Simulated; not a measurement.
**LiHf4O8 (charge +1): geometry relaxation (part 1 of 2)**

The run: geometry relaxation of LiHf4O8 (defect cell, 13 atoms in the cell, total charge +1). Method and program: DFT PBE, scalar-relativistic, plane waves, PAW, PAW set soft_1, no spin polarisation.

The structure derives from an entry of the Crystallography Open Database.

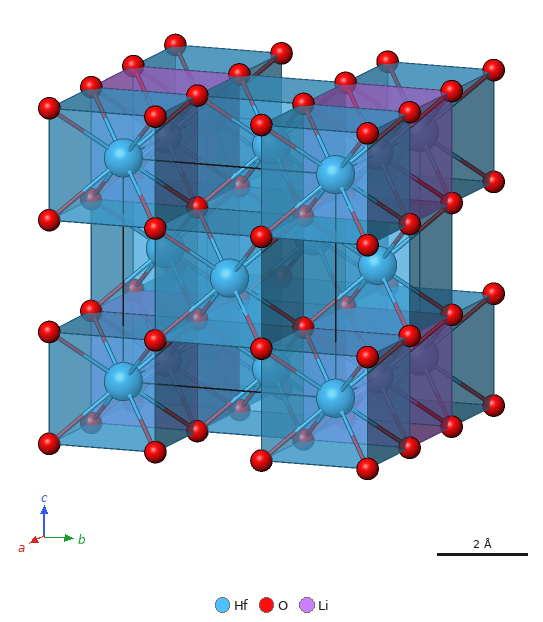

Figure 1. The structure as given in the input (polyhedral view of the cell of the calculation, seen slightly off an axis; polyhedra are completed across the faces of the cell).

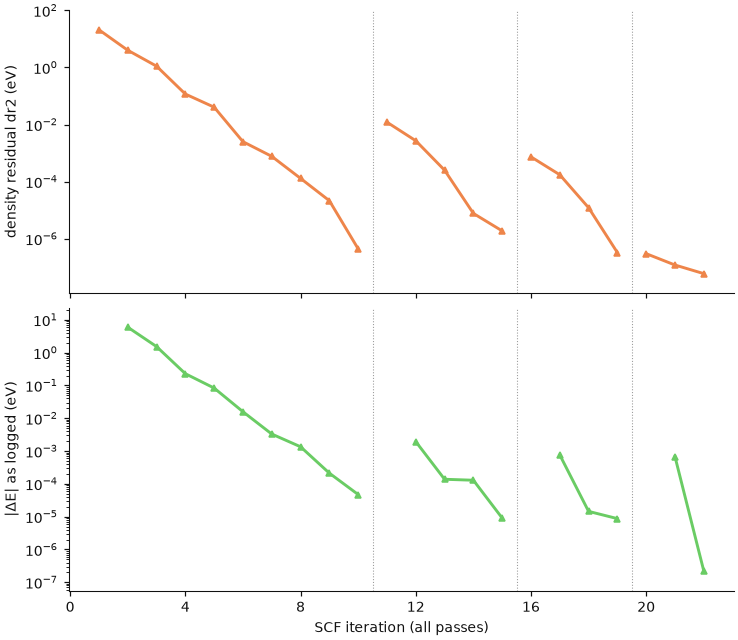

Figure 2. Convergence of the self-consistent field: density residual dr2 and size of the energy change against the SCF iteration. The dotted lines part the SCF passes of the relaxation: geometry steps, rejected trials and re-solves on a re-selected basis. The passes take 10, 5, 4 and 3 iterations.

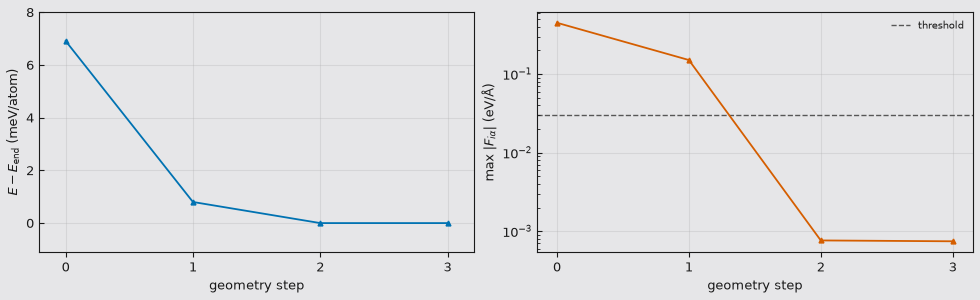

Figure 3. Progress of the relaxation, step by step (the first geometry is step 0 here and step 1 in the log).

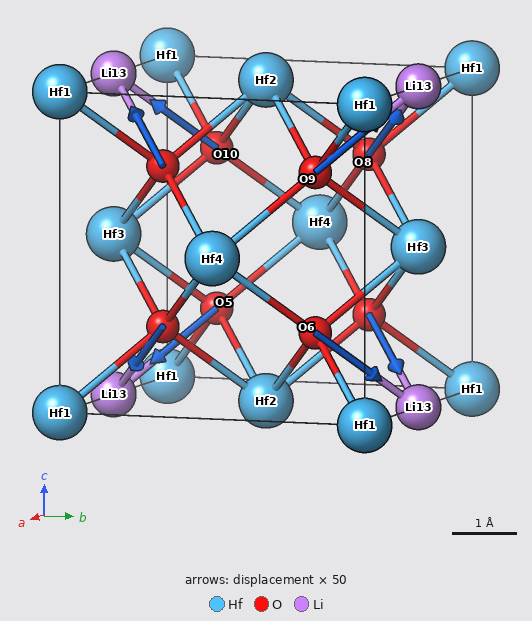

Figure 4. The starting structure with the displacements as blue arrows, magnified 50 times (ball-and-stick view of the cell of the calculation, seen slightly off an axis). The largest moves, 0.029 Å, are those of 8 atoms (O5, O6, O7, O8 and others). Li and Hf stay in place. The cell doesn't change. Among the contacts that change: O10–Li13 2.208 → 2.179 Å, Hf4–O10 2.208 → 2.237 Å, Hf1–O10 2.208 → 2.198 Å. The energy falls by 6.9 meV per atom in 3 geometry steps. Largest force component: 0.45 eV/Å at the start, 0.00074 eV/Å at the end. (Atoms are counted from 1 in the order of the input.)

The input and output of the run follow.

The input:
```yaml
crystal:
  lattice:
    - [5.0981362876, 0.0, 0.0]
    - [0.0, -5.0981362876, 0.0]
    - [0.0, 0.0, -5.0981362876]
  atoms:
    - { symbol: Hf, position: [0.0, 1.0, 1.0] }
    - { symbol: Hf, position: [0.5, 0.5, 1.0] }
    - { symbol: Hf, position: [0.5, 1.0, 0.5] }
    - { symbol: Hf, position: [0.0, 0.5, 0.5] }
    - { symbol: O, position: [0.25, 0.25, 0.25] }
    - { symbol: O, position: [0.75, 0.75, 0.25] }
    - { symbol: O, position: [0.75, 0.25, 0.75] }
    - { symbol: O, position: [0.25, 0.75, 0.75] }
    - { symbol: O, position: [0.75, 0.75, 0.75] }
    - { symbol: O, position: [0.25, 0.25, 0.75] }
    - { symbol: O, position: [0.25, 0.75, 0.25] }
    - { symbol: O, position: [0.75, 0.25, 0.25] }
    - { symbol: Li, position: [1.5000166938, 0.9999833062, 0.9999833062] }
total_charge: 1
basis:
  ecutwfc: 420
kpoints:
  mp_grid: { grid: [4, 4, 4] }
hamiltonian:
  xc: pbe
  pseudopotentials: { kind: paw, paw: { folder: soft_1 } }
scf:
  occupations: { method: gaussian, width: 0.05 }
output:
  forces: true
  stress: true
  eigenvalues: true
relax:
  adjacent_minimum: "off"
  f_tol: 0.03
  max_steps: 40
```

Launched with:
```bash
dft run input.yaml --threads 4 --pin off --max-ram 8192MiB --backend cpu --events-out ev --progress --plain --runs-dir out
```

The program's output:
```
Warning: at least one further symmetry operation maps every atom of the structure, as the run holds it, onto an atom to within 3.08e-5 (fractional), and is not used: no operation is sought that the atoms, as the run holds them, miss by more than 2.00e-5, twice crystal.symmetry.tolerance (1.0e-5). The run uses 6 unitary operations. The run imposes no operation that its atoms and lattice do not hold. Figures that only the operations left out would make equal are not made equal, and some can differ by far more than the structure misses those operations by: interpolated phonon frequencies and what the tetrahedron methods give by atom among them (crystal.symmetry.tolerance lists what is known). If the more symmetric structure is meant (of a frozen-density pass: in the run whose state it reads), write the positions to more decimals or symmetrise them. If the atoms are displaced on purpose, the operation is rightly left out
Warning: output.stress: scf.convergence.dr2_threshold = 1e-7 eV (the SCF's general default) is looser than the 1.3e-9 eV advised for a printed stress (1e-10 eV for each atom of the cell: 13). What an SCF threshold leaves in a stress goes as its square root, and in the free energy as the threshold itself, and one threshold admits the most on a small cell: of the crystals measured, under no hybrid functional and no lock of the moments, on runs that ended without the residual-converged pass, on stresses that held no estimate of that error, the worst erred by over 100 MPa in a component at 1e-7 eV an atom and by under 5 at 1e-10. Every solve of this run answers to scf.convergence.dr2_threshold, and the tensor of one is reported: a single SCF on the reported geometry and on this run's grids (its basis.xc_grid and basis.ecutrho_ratio typed), with scf.convergence.dr2_threshold at 1.3e-9 eV or tighter, prints it and tightens no other solve. Else set scf.convergence.dr2_threshold to 1.3e-9 eV or tighter. The threshold is an SCF's pass mark: one that does not reach it within its budget of iterations ends unconverged, or closes short of it on a stop that the run arms, and scf.convergence.dr2_threshold's page says what that costs each kind of run
Engine: dft, x86_64-unknown-linux-gnu
Pseudopotentials: kind: paw
Pseudopotential: Hf, paw, valence charge 26, recommended cutoff 420 eV (normal), [file]
Pseudopotential: O, paw, valence charge 6, recommended cutoff 420 eV (normal), [file]
Pseudopotential: Li, paw, valence charge 3, recommended cutoff 420 eV (normal), [file]
Functional definition: PBE
  parameter kappa = 0.804
  parameter beta = 0.06672455060314922
  exchange = pbe_x(kappa = kappa, mu = beta*pi^2/3)
  correlation = pbe_c(beta = beta)
Crystal: 13 atoms, lattice volume = 132.506 Å³
Basis set: ecut = 420 eV, 2553 PW (Γ), exchange–correlation on 72×72×72 points (8 copies of the dense FFT grid, shifted against one another)
Bands: 93, of which v1, the nominal top of the filled ones, is band 77 counted from 1 (76 counted from 0)
Symmetry: 6 space group operations
Space group: R3m (ITA 160), of the structure as read, at distance tolerance 5.1e-5 Å
k-points: 13 of 64 (time reversal used)
Non-local potential: Hf, projectors of the file, l = 0: 3, l = 1: 2, l = 2: 2, l = 3: 3
Non-local potential: O, projectors of the file, l = 0: 2, l = 1: 2, l = 2: 1
Non-local potential: Li, projectors of the file, l = 0: 3, l = 1: 2, l = 2: 1
PAW form: soft (Blöchl's): semilocal exchange-correlation on the pseudo side does not see the compensation charge
PAW one-centre angular grid: Hf, 590 points (default); XC on 64 Gauss nodes
PAW one-centre angular grid: O, 110 points (default); XC on 64 Gauss nodes
PAW one-centre angular grid: Li, 110 points (default); XC on 96 Gauss nodes
Initial density: superposition of atomic densities (chi_scale 0.1, normalization cell, long waves kept (reshape's long-wave potential 0.01 eV rms))
Initial wavefunctions: pseudopotential atomic-orbital guess
Functional: x = pbe(κ = 0.804, μ = 0.2195149727645171), c = pbe(β = 0.06672455060314922)
SCF iter   1: F=—  HF=-67677.228115 eV  |F-HF|=—  |Δ(HF+E_count)|=         —  Δρ=1.31e-1  dr2=2.09e1  ethr=3.10e-3  ⟨swp⟩=6.0  Hψ=3839  notcnv=0  defer=10
preconditioner: auto → Resta (q_TF=auto, 2.798 Å⁻¹)  ε∞=4.8  [insulator: Δε(μ)=1.936 eV  Ē_g=19.868 eV  σ=0.050 eV  W_gap=1.00  n_scr=56 (ndim 8)  ℏωp=38.7 eV  f_vac=0.002  D(μ)=0.00/eV (n_scr^D=0)  ε∞_Penn≈4.8]
SCF iter   2: F=—  HF=-67671.262050 eV  |F-HF|=—  |Δ(HF+E_count)|=    5.97e0  Δρ=5.59e-2  dr2=4.01e0  ethr=3.10e-3  ⟨swp⟩=2.9  Hψ=2588  notcnv=0  defer=107
SCF iter   3: F=—  HF=-67669.736629 eV  |F-HF|=—  |Δ(HF+E_count)|=    1.53e0  Δρ=2.84e-2  dr2=1.11e0  ethr=2.61e-3  ⟨swp⟩=2.0  Hψ=1980  notcnv=0  defer=107
SCF iter   4: F=—  HF=-67669.508296 eV  |F-HF|=—  |Δ(HF+E_count)|=   2.28e-1  Δρ=1.09e-2  dr2=1.17e-1  ethr=7.19e-4  ⟨swp⟩=2.8  Hψ=2270  notcnv=0  defer=107
SCF iter   5: F=—  HF=-67669.591451 eV  |F-HF|=—  |Δ(HF+E_count)|=   8.32e-2  Δρ=5.48e-3  dr2=4.06e-2  ethr=7.58e-5  ⟨swp⟩=2.0  Hψ=2204  notcnv=0  defer=107
SCF iter   6: F=—  HF=-67669.575628 eV  |F-HF|=—  |Δ(HF+E_count)|=   1.58e-2  Δρ=1.36e-3  dr2=2.51e-3  ethr=2.63e-5  ⟨swp⟩=2.0  Hψ=2313  notcnv=0  defer=107
SCF iter   7: F=—  HF=-67669.578930 eV  |F-HF|=—  |Δ(HF+E_count)|=   3.30e-3  Δρ=6.77e-4  dr2=7.69e-4  ethr=1.63e-6  ⟨swp⟩=2.0  Hψ=2133  notcnv=0  defer=107
SCF iter   8: F=—  HF=-67669.580284 eV  |F-HF|=—  |Δ(HF+E_count)|=   1.35e-3  Δρ=3.63e-4  dr2=1.30e-4  ethr=4.99e-7  ⟨swp⟩=3.0  Hψ=2162  notcnv=0  defer=107
SCF iter   9: F=—  HF=-67669.580072 eV  |F-HF|=—  |Δ(HF+E_count)|=   2.12e-4  Δρ=1.45e-4  dr2=2.15e-5  ethr=8.45e-8  ⟨swp⟩=3.3  Hψ=2181  notcnv=0  defer=107
SCF iter  10: F=-67669.580120 eV  HF=-67669.580119 eV  |F-HF|=7.99e-7  |Δ(HF+E_count)|=   4.73e-5  Δρ=2.09e-5  dr2=4.42e-7  ethr=1.40e-8  ⟨swp⟩=12.1  Hψ=6380  notcnv=0
SCF 1 converged in 10 iterations: F = -67669.580120 eV  dr2 = 4.42e-7
  greatest PAW one-centre occupation: 1.000 electrons in one spin orbital (limit 2), on the Li atom at site 12 (counted from 0), in its partial waves of l = 0
relax step   1: F+E_penalty+E_count = -67669.58011969 eV  Δ(F+E_penalty+E_count) = +0.000e0 eV  max|allowed force component| = 4.498e-1 eV/Å  Δτ_max = 0.0000 Å  (10 SCF iters, dr2 threshold 2.25e-5 eV, accepted)
Initial density: handed on by an earlier stage of this run
Initial wavefunctions: those handed on with the density
iter 1 solved again at ethr=7.90e-6 eV; its pass at ethr=3.10e-3 eV (dr2=1.22e-2 eV) is discarded
SCF iter   1: F=—  HF=-67669.661731 eV  |F-HF|=—  |Δ(HF+E_count)|=         —  Δρ=3.67e-3  dr2=1.21e-2  ethr=7.90e-6  ⟨swp⟩=2.0  Hψ=3543  notcnv=0  defer=106
preconditioner: auto → Resta (q_TF=auto, 2.798 Å⁻¹)  ε∞=5.6  [insulator: Δε(μ)=3.334 eV  Ē_g=18.116 eV  σ=0.050 eV  W_gap=1.00  n_scr=56 (ndim 8)  ℏωp=38.7 eV  f_vac=0.065  D(μ)=0.00/eV (n_scr^D=0)  ε∞_Penn≈5.6]
SCF iter   2: F=—  HF=-67669.659793 eV  |F-HF|=—  |Δ(HF+E_count)|=   1.94e-3  Δρ=1.86e-3  dr2=2.71e-3  ethr=7.87e-6  ⟨swp⟩=2.0  Hψ=1582  notcnv=0  defer=106
SCF iter   3: F=—  HF=-67669.659656 eV  |F-HF|=—  |Δ(HF+E_count)|=   1.38e-4  Δρ=5.24e-4  dr2=2.52e-4  ethr=1.76e-6  ⟨swp⟩=2.0  Hψ=1774  notcnv=0  defer=106
SCF iter   4: F=—  HF=-67669.659527 eV  |F-HF|=—  |Δ(HF+E_count)|=   1.29e-4  Δρ=1.21e-4  dr2=7.71e-6  ethr=1.63e-7  ⟨swp⟩=2.8  Hψ=2127  notcnv=0  defer=106
SCF iter   5: F=-67669.659537 eV  HF=-67669.659536 eV  |F-HF|=1.01e-6  |Δ(HF+E_count)|=   9.06e-6  Δρ=5.11e-5  dr2=1.88e-6  ethr=5.01e-9  ⟨swp⟩=11.8  Hψ=6054  notcnv=0
SCF 2 converged in 5 iterations: F = -67669.659537 eV  dr2 = 1.88e-6
relax step   2: F+E_penalty+E_count = -67669.65953722 eV  Δ(F+E_penalty+E_count) = -7.942e-2 eV  max|allowed force component| = 1.510e-1 eV/Å  Δτ_max = 0.0390 Å  (5 SCF iters, dr2 threshold 1.26e-5 eV, accepted)
SCF iter   1: F=—  HF=-67669.670735 eV  |F-HF|=—  |Δ(HF+E_count)|=         —  Δρ=9.05e-4  dr2=7.38e-4  ethr=5.18e-6  ⟨swp⟩=2.3  Hψ=2452  notcnv=0  defer=106
preconditioner: auto → Resta (q_TF=auto, 2.798 Å⁻¹)  ε∞=5.6  [insulator: Δε(μ)=3.357 eV  Ē_g=18.111 eV  σ=0.050 eV  W_gap=1.00  n_scr=56 (ndim 8)  ℏωp=38.7 eV  f_vac=0.065  D(μ)=0.00/eV (n_scr^D=0)  ε∞_Penn≈5.6]
SCF iter   2: F=—  HF=-67669.669974 eV  |F-HF|=—  |Δ(HF+E_count)|=   7.61e-4  Δρ=4.68e-4  dr2=1.74e-4  ethr=4.79e-7  ⟨swp⟩=1.8  Hψ=1448  notcnv=0  defer=106
SCF iter   3: F=—  HF=-67669.669959 eV  |F-HF|=—  |Δ(HF+E_count)|=   1.45e-5  Δρ=1.13e-4  dr2=1.22e-5  ethr=1.13e-7  ⟨swp⟩=2.0  Hψ=1778  notcnv=0  defer=106
SCF iter   4: F=-67669.669951 eV  HF=-67669.669951 eV  |F-HF|=2.95e-7  |Δ(HF+E_count)|=   8.72e-6  Δρ=2.73e-5  dr2=3.27e-7  ethr=9.25e-10  ⟨swp⟩=9.7  Hψ=7093  notcnv=0
SCF 3 converged in 4 iterations: F = -67669.669951 eV  dr2 = 3.27e-7
relax step   3: F+E_penalty+E_count = -67669.66995085 eV  Δ(F+E_penalty+E_count) = -1.041e-2 eV  max|allowed force component| = 7.629e-4 eV/Å  Δτ_max = 0.0100 Å  (4 SCF iters, dr2 threshold 1.42e-6 eV, accepted)
iter 1 solved again at ethr=1.95e-10 eV; its pass at ethr=3.10e-3 eV (dr2=3.00e-7 eV) is discarded
SCF iter   1: F=—  HF=-67669.670622 eV  |F-HF|=—  |Δ(HF+E_count)|=         —  Δρ=2.68e-5  dr2=3.00e-7  ethr=1.95e-10  ⟨swp⟩=1.0  Hψ=2886  notcnv=0
preconditioner: auto → Resta (q_TF=auto, 2.798 Å⁻¹)  ε∞=5.6  [insulator: Δε(μ)=3.362 eV  Ē_g=18.112 eV  σ=0.050 eV  W_gap=1.00  n_scr=56 (ndim 8)  ℏωp=38.7 eV  f_vac=0.065  D(μ)=0.00/eV (n_scr^D=0)  ε∞_Penn≈5.6]
SCF iter   2: F=—  HF=-67669.669951 eV  |F-HF|=—  |Δ(HF+E_count)|=   6.71e-4  Δρ=1.60e-5  dr2=1.20e-7  ethr=1.95e-10  ⟨swp⟩=2.6  Hψ=2118  notcnv=0
SCF iter   3: F=-67669.669951 eV  HF=-67669.669951 eV  |F-HF|=7.50e-8  |Δ(HF+E_count)|=   2.20e-7  Δρ=8.43e-6  dr2=5.99e-8  ethr=6.49e-11  ⟨swp⟩=5.5  Hψ=5159  notcnv=0
SCF 4 converged in 3 iterations: F = -67669.669951 eV  dr2 = 5.99e-8
```

Timing: the PBE relaxation behind this (13 atoms in its input) took 14 s of wall time on 4 threads of AMD EPYC 7R43 (Zen 3), with a peak memory of 0.68 GiB. The host was shared with other jobs. The program was a development build.
